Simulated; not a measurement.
**Single-point calculation of LiBSiH₅S (charge +1)**

- system: LiBSiH₅S, charge +1
- method: RKS PBE0-D4/def2-TZVPP

The geometry comes from this level: PBE0-D4/def2-TZVP.

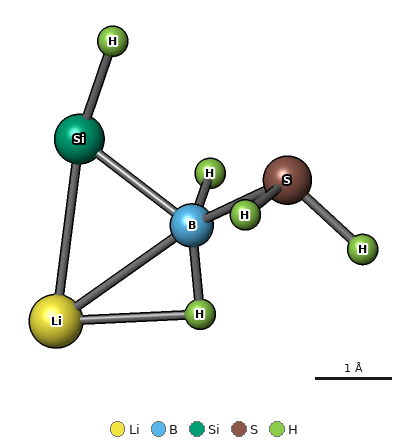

*The structure as given in the input (ball-and-stick view, seen at a tilt). Sticks mark near contacts.*

**Key numbers**

| quantity | value |
| --- | --- |
| outcome | converged |
| total energy | −19660.5194 eV |
| mean-field energy | −19660.3587 eV |
| dispersion energy | −0.1607 eV |
| SCF solution under orbital rotations | stable |
| HOMO | −10.46 eV |
| LUMO | −6.06 eV |
| hardware | 2 threads of Arm Neoverse V2, 23 GiB of memory available, shared host |
| wall time | 3.3 s (CPU time 6.3 s) |
| peak memory | 0.42 GiB |

**Input**
```yaml
crystal:
  periodic: [false, false, false]
  atoms:
    - {symbol: Li, position_ang: [-0.155857, -1.360654, 2.283993]}
    - {symbol: B, position_ang: [0.014328, -0.358205, 0.136248]}
    - {symbol: Si, position_ang: [-1.647617, 0.139369, 1.033924]}
    - {symbol: S, position_ang: [0.729808, 0.724866, -1.253359]}
    - {symbol: H, position_ang: [0.775177, -1.227159, 0.504221]}
    - {symbol: H, position_ang: [1.542574, 1.536856, -0.549990]}
    - {symbol: H, position_ang: [1.764478, 0.038752, -1.796523]}
    - {symbol: H, position_ang: [-2.117173, 1.222835, 0.113080]}
    - {symbol: H, position_ang: [-1.022922, -0.904769, -0.373738]}
basis:
  gaussian: {orbitals: def2-TZVPP}
total_charge: 1
hamiltonian: {xc: pbe0, dispersion: d4}
output: {orbitals: {seedname: orbitals}}
```

Command:
```bash
dft run in.yaml --threads 2 --pin off --events-out ev --progress --plain --max-ram 4352MiB
```

**What the program printed**
```
Functional definition: PBE0
  name "PBE0"
  cite "Adamo & Barone, J. Chem. Phys. 110, 6158 (1999) doi:10.1063/1.478522"
  cite "Perdew, Burke & Ernzerhof, Phys. Rev. Lett. 77, 3865 (1996) doi:10.1103/PhysRevLett.77.3865"
  parent pbe
  parameter a = 0.25
  parameter kappa = 0.804
  parameter beta = 0.06672455060314922
  exchange = (1 - a)*pbe_x(kappa = kappa, mu = beta*pi^2/3) + a*exact_x
  correlation = pbe_c(beta = beta)
1215 factors; their error is unknown
mean field evaluation 1: about -19651.8869 eV, gradient 5.3e1 eV
mean field evaluation 2: about -19644.0100 eV, gradient 6.8e1 eV
mean field evaluation 4: about -19660.3013 eV, gradient 3.5e0 eV
mean field evaluation 8: about -19660.3352 eV, gradient 4.3e-2 eV
mean field evaluation 16: about -19660.3587 eV, gradient 3.5e-5 eV
mean field -19660.35868025 eV, -722.5048552294 hartree, gradient 3.5e-5 eV, S^2 0.000000; 0 other end points of the search recorded, 0 dependent functions left out
reference -19660.35871858 eV, -722.5048566380 hartree; 21, 21 occupied and 183, 183 virtual orbitals, 1215 factors
Total energy: -19660.51944244 eV, -722.5107631308 hartree
```

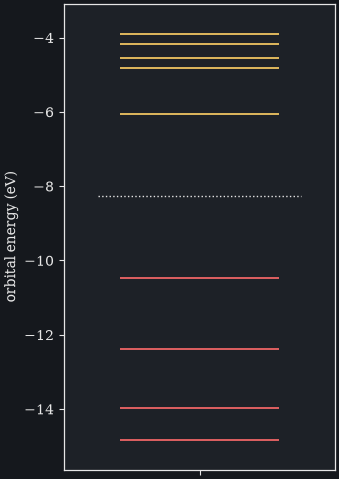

*Orbital energies near the frontier; the dotted line parts filled from empty levels, and levels within 0.02 eV of each other stand side by side.*

Highest filled −10.46 eV, lowest empty −6.06 eV, 4.40 eV apart.
